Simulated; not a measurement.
# MnSe: phonon dispersion

MnSe (space group Fm3̄m, No. 225), with a = 5.223 Å. Frequencies computed with PBEsol by linear response on a 4 × 4 × 4 mesh of wavevectors (a plane-wave cutoff of 420 eV and 12 × 12 × 12 k-points), at the computed lattice constants. The density of states is smoothed a little.

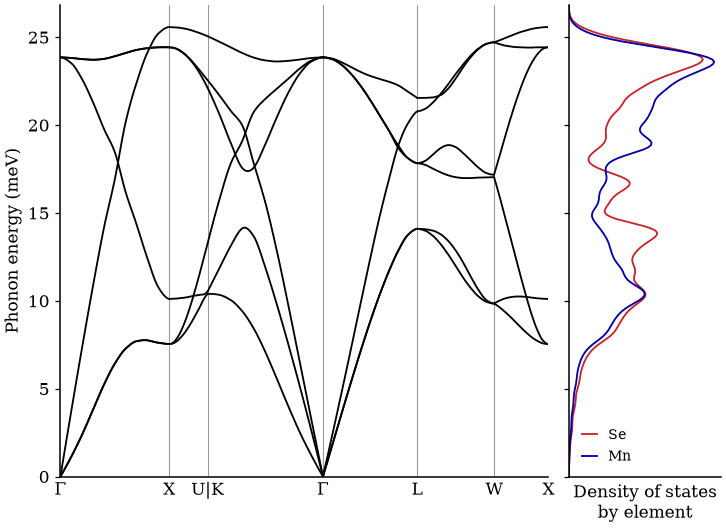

Six branches are drawn, three for each of the two atoms of the primitive cell. On the lines shown the spectrum ends at 25.6 meV, at X. Half of the modes lie below 18.0 meV, and the density of states is highest near 23.6 meV. Along Γ–X, for example, the two lowest branches coincide: they are the transverse acoustic pair, which reaches 7.5 meV at X.

The run is spin-polarised and ferromagnetic; other magnetic orders weren't compared here.

The run (DFPT phonons and electron-phonon coupling, PBEsol, spin-polarised, MnSe, 2 atoms, k-mesh 12×12×12, cutoff 420 eV, q-mesh 4×4×4, dense mesh 20×20×20) took 13 min on 4 threads of Arm Neoverse V2, shared host.
